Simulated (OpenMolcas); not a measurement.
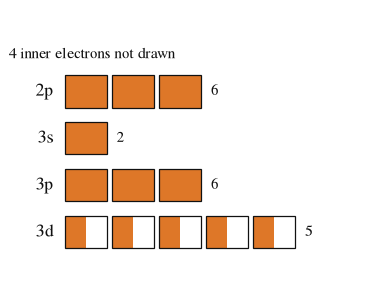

**Figure 1.** The outer shells of the leading configuration of the lowest level: a box for each of the 2l + 1 orbitals, shaded by the share of the shell that is filled, with the electron count at the right.

# Run report: Fe³⁺, multiconfigurational calculation

Fe³⁺, among 3 point charges of −1.95 e at 1.72 Å, trigonal planar (D3h), whose field is part of the energies. Computed at this level: state-averaged SS-CASPT2, IPEA shift 0.25, imaginary shift 0.1 hartree, closed shells 3s 3p correlated, active space 5 electrons in the shell 3d, basis ANO-RCC-VDZP, DKH2 scalar Hamiltonian, spin-orbit coupling by RASSI with atomic mean-field integrals (OpenMolcas).

### Input
```
&GATEWAY
Coord
1

Fe 0.0 0.0 0.0
Basis=ANO-RCC-VDZP
Group=NoSym
NoMove
AngMom=0.0 0.0 0.0
AMFI
XField
3 Angstrom 0
1.720000 0.000000 0.000000 -1.950000
-0.860000 1.489564 0.000000 -1.950000
-0.860000 -1.489564 0.000000 -1.950000
&SEWARD
&RASSCF
FileOrb=start.orb
Symmetry=1
Spin=6
nActEl=5 0 0
Inactive=9
Ras2=5
CIRoot=1 1 1
SDav=1
CIMx=300
Iter=120 100
PrWF=0.3
OrbListing=Nothing
MaxOrb=0
>>> COPY $Project.JobIph JOB001
&RASSCF
FileOrb=start.orb
Symmetry=1
Spin=4
nActEl=5 0 0
Inactive=9
Ras2=5
CIRoot=24 24 1
SDav=24
CIMx=300
Iter=120 100
PrWF=0.3
OrbListing=Nothing
MaxOrb=0
>>> COPY $Project.JobIph JOB002
&RASSCF
FileOrb=start.orb
Symmetry=1
Spin=2
nActEl=5 0 0
Inactive=9
Ras2=5
CIRoot=75 75 1
SDav=75
CIMx=300
Iter=120 100
PrWF=0.3
OrbListing=Nothing
MaxOrb=0
>>> COPY $Project.JobIph JOB003
&RASSI
NrOfJobIphs=3 1 24 75
1
1 2 3 4 5 6 7 8 9 10 11 12 13 14 15 16 17 18 19 20 21 22 23 24
1 2 3 4 5 6 7 8 9 10 11 12 13 14 15 16 17 18 19 20 21 22 23 24 25 26 27
28 29 30 31 32 33 34 35 36 37 38 39 40 41 42 43 44 45 46 47 48 49 50 51
52 53 54 55 56 57 58 59 60 61 62 63 64 65 66 67 68 69 70 71 72 73 74 75
IphNames
JOB001
JOB002
JOB003
EJob
SpinOrbit
DIPRint=1.0
SOCoupling=1000.0
Subsets=2
Property=9
'ANGMOM' 1 'ANGMOM' 2 'ANGMOM' 3 'MLTPL  1' 1 'MLTPL  1' 2 'MLTPL  1' 3
'AMFI' 1 'AMFI' 2 'AMFI' 3
SOProperty=3
'ANGMOM' 1 'ANGMOM' 2 'ANGMOM' 3
>>> COPY JOB001 $Project.JobIph
&CASPT2
Multistate=1 1
Frozen=5
IPEA=0.25
Imaginary=0.1
MaxIter=60
WThr=0.0 0.3 0.05
PrWF=0.5
NoMix
>>> COPY JOB002 $Project.JobIph
&CASPT2
Multistate=24 1 2 3 4 5 6 7 8 9 10 11 12 13 14 15 16 17 18 19 20 21 22
23 24
NoMult
Frozen=5
IPEA=0.25
Imaginary=0.1
MaxIter=60
WThr=0.0 0.3 0.05
PrWF=0.5
NoMix
>>> COPY JOB003 $Project.JobIph
&CASPT2
Multistate=75 1 2 3 4 5 6 7 8 9 10 11 12 13 14 15 16 17 18 19 20 21 22
23 24 25 26 27 28 29 30 31 32 33 34 35 36 37 38 39 40 41 42 43 44 45 46
47 48 49 50 51 52 53 54 55 56 57 58 59 60 61 62 63 64 65 66 67 68 69 70
71 72 73 74 75
NoMult
Frozen=5
IPEA=0.25
Imaginary=0.1
MaxIter=60
WThr=0.0 0.3 0.05
PrWF=0.5
NoMix
```

The file start.orb holds starting orbitals from an earlier step. A driver script formed the levels outside the program, from RASSI's spin-orbit matrix and the CASPT2 energies (for multi-state variants, the effective Hamiltonian), averaged over the components of each term or state. The log and the time are those of the CASPT2 step.

Hardware: 1 thread of Arm Neoverse V1, 24 GiB of memory available, shared host.

Run as:
```bash
OMP_NUM_THREADS=1 MOLCAS_MEM=1689 MOLCAS_PROJECT=a pymolcas a.inp > a.log  # once for each step of the input, in one work folder
```

### Output (extracts)
```
--- CASPT2 ---
Orbital specifications:
      -----------------------

      Symmetry species                           1
                                                 a
      Frozen orbitals                            5
      Inactive orbitals                          4
      Active orbitals                            5
      Secondary orbitals                        20
      Deleted orbitals                           0
      Number of basis functions                 34
Type of calculation                        SS-CASPT2
      Fock operator                              state-specific
      IPEA shift                                 0.25
      Real shift                                 0.00
      Imaginary shift                            0.10
      The input orbitals will be transformed to quasi-canonical
Reference energy:       -1274.8932875531
      E2 (Non-variational):      -0.2661615111
      Shift correction:          -0.0000862287
      E2 (Variational):          -0.2662477398
      Total energy:           -1275.1595352930
      Residual norm:              0.0000005608
      Reference weight:           0.95973
      Contributions to the CASPT2 correlation energy
      Active & Virtual Only:         -0.0534113247
      One Inactive Excited:          -0.1364835603
      Two Inactive Excited:          -0.0762666261
::    CASPT2 Root  1     Total energy:  -1275.15953529
--- CASPT2 ---
Orbital specifications:
      -----------------------

      Symmetry species                           1
                                                 a
      Frozen orbitals                            5
      Inactive orbitals                          4
      Active orbitals                            5
      Secondary orbitals                        20
      Deleted orbitals                           0
      Number of basis functions                 34
Type of calculation                        SS-CASPT2
      Fock operator                              state-specific
      IPEA shift                                 0.25
      Real shift                                 0.00
      Imaginary shift                            0.10
      The input orbitals will be transformed to quasi-canonical
Reference energy:       -1274.7415534196
      E2 (Non-variational):      -0.2820958024
      Shift correction:          -0.0001119417
      E2 (Variational):          -0.2822077441
      Total energy:           -1275.0237611637
      Residual norm:              0.0000006430
      Reference weight:           0.95531
      Contributions to the CASPT2 correlation energy
      Active & Virtual Only:         -0.0608290239
      One Inactive Excited:          -0.1437511788
      Two Inactive Excited:          -0.0775155997
Reference energy:       -1274.7415534162
      E2 (Non-variational):      -0.2820055122
      Shift correction:          -0.0001128248
      E2 (Variational):          -0.2821183370
      Total energy:           -1275.0236717531
      Residual norm:              0.0000006356
      Reference weight:           0.95531
      Contributions to the CASPT2 correlation energy
      Active & Virtual Only:         -0.0608099707
      One Inactive Excited:          -0.1437070257
      Two Inactive Excited:          -0.0774885158
::    CASPT2 Root  1     Total energy:  -1275.02376116
::    CASPT2 Root  2     Total energy:  -1275.02367175
::    CASPT2 Root  3     Total energy:  -1275.02147302
::    CASPT2 Root  4     Total energy:  -1275.02144992
::    CASPT2 Root  5     Total energy:  -1275.01540161
::    CASPT2 Root  6     Total energy:  -1275.01540197
::    CASPT2 Root  7     Total energy:  -1275.00606360
::    CASPT2 Root  8     Total energy:  -1275.00614847
::    CASPT2 Root  9     Total energy:  -1275.00614787
::    CASPT2 Root 10     Total energy:  -1274.99992139
::    CASPT2 Root 11     Total energy:  -1274.99995971
::    CASPT2 Root 12     Total energy:  -1274.98866002
::    CASPT2 Root 13     Total energy:  -1274.98871481
::    CASPT2 Root 14     Total energy:  -1274.98642300
::    CASPT2 Root 15     Total energy:  -1274.96800137
::    CASPT2 Root 16     Total energy:  -1274.95556561
::    CASPT2 Root 17     Total energy:  -1274.95556664
::    CASPT2 Root 18     Total energy:  -1274.90538763
::    CASPT2 Root 19     Total energy:  -1274.88337735
::    CASPT2 Root 20     Total energy:  -1274.88337749
::    CASPT2 Root 21     Total energy:  -1274.87923882
::    CASPT2 Root 22     Total energy:  -1274.87917348
::    CASPT2 Root 23     Total energy:  -1274.86411953
::    CASPT2 Root 24     Total energy:  -1274.86424527
--- CASPT2 ---
Orbital specifications:
      -----------------------

      Symmetry species                           1
                                                 a
      Frozen orbitals                            5
      Inactive orbitals                          4
      Active orbitals                            5
      Secondary orbitals                        20
      Deleted orbitals                           0
      Number of basis functions                 34
Type of calculation                        SS-CASPT2
      Fock operator                              state-specific
      IPEA shift                                 0.25
      Real shift                                 0.00
      Imaginary shift                            0.10
      The input orbitals will be transformed to quasi-canonical
Reference energy:       -1274.6645037944
      E2 (Non-variational):      -0.2813609404
      Shift correction:          -0.0001135288
      E2 (Variational):          -0.2814744692
      Total energy:           -1274.9459782637
      Residual norm:              0.0000004908
      Reference weight:           0.95522
      Contributions to the CASPT2 correlation energy
      Active & Virtual Only:         -0.0575199648
      One Inactive Excited:          -0.1537959149
      Two Inactive Excited:          -0.0700450607
Reference energy:       -1274.6640975624
      E2 (Non-variational):      -0.2802858173
      Shift correction:          -0.0001063377
      E2 (Variational):          -0.2803921550
      Total energy:           -1274.9444897174
      Residual norm:              0.0000004578
      Reference weight:           0.95601
      Contributions to the CASPT2 correlation energy
      Active & Virtual Only:         -0.0572652059
      One Inactive Excited:          -0.1520503312
      Two Inactive Excited:          -0.0709702802
::    CASPT2 Root  1     Total energy:  -1274.94597826
::    CASPT2 Root  2     Total energy:  -1274.94448972
::    CASPT2 Root  3     Total energy:  -1274.94446539
::    CASPT2 Root  4     Total energy:  -1274.94555436
::    CASPT2 Root  5     Total energy:  -1274.94554632
::    CASPT2 Root  6     Total energy:  -1274.94305883
::    CASPT2 Root  7     Total energy:  -1274.94294914
::    CASPT2 Root  8     Total energy:  -1274.94488843
::    CASPT2 Root  9     Total energy:  -1274.94489089
::    CASPT2 Root 10     Total energy:  -1274.93472793
::    CASPT2 Root 11     Total energy:  -1274.93472800
::    CASPT2 Root 12     Total energy:  -1274.93229646
::    CASPT2 Root 13     Total energy:  -1274.93229725
::    CASPT2 Root 14     Total energy:  -1274.93711245
::    CASPT2 Root 15     Total energy:  -1274.93709887
::    CASPT2 Root 16     Total energy:  -1274.93286942
::    CASPT2 Root 17     Total energy:  -1274.93276834
::    CASPT2 Root 18     Total energy:  -1274.93024735
::    CASPT2 Root 19     Total energy:  -1274.93024805
::    CASPT2 Root 20     Total energy:  -1274.92983729
::    CASPT2 Root 21     Total energy:  -1274.92173718
::    CASPT2 Root 22     Total energy:  -1274.92175433
::    CASPT2 Root 23     Total energy:  -1274.93112622
::    CASPT2 Root 24     Total energy:  -1274.92669128
::    CASPT2 Root 25     Total energy:  -1274.92669097
::    CASPT2 Root 26     Total energy:  -1274.91846047
::    CASPT2 Root 27     Total energy:  -1274.91843382
::    CASPT2 Root 28     Total energy:  -1274.91155139
::    CASPT2 Root 29     Total energy:  -1274.91151136
::    CASPT2 Root 30     Total energy:  -1274.90738027
```

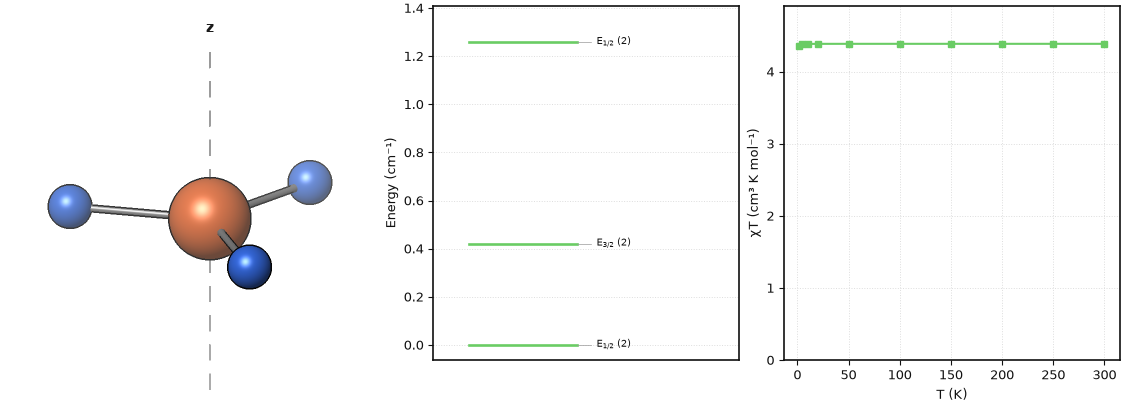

**Figure 2.** Fe³⁺ (3d⁵) among 3 point charges of −1.95 e at 1.72 Å, arranged as: trigonal planar (D3h), with its levels and susceptibility. Labels give the representation in O, Td, D4 or D3 as the site allows (double group for half-integer spin) where it could be assigned and, in brackets, the degeneracy; spin-free states, where drawn, share the zero of the spin-orbit levels. Powder susceptibility by Van Vleck's formula. The ground level is E₁/₂, a Kramers doublet, 100 % from states of spin multiplicity 6. Its principal g values are 2.00, 6.01 and 6.01, easy-plane. The next level lies at 0.42 cm⁻¹ (E₃/₂). χT is 4.35 cm³ K mol⁻¹ at 2 K and 4.39 at 300 K, an effective moment of 5.92 μB.

### Key numbers

- outcome: converged
- energy of the lowest spin-free term: −1275.15954 hartree
- energy of the lowest spin-orbit level: −1275.15968 hartree
- CASPT2 correlation energy: −0.2662 hartree
- largest spread among components of a term: 39.1 cm⁻¹
- lowest reference weight: 0.949
- wall time: 10 s

### Remarks

To bear in mind: point charges lack covalency, field too small at true ligand charges; small active space favours high spin, ground spin may be wrong.
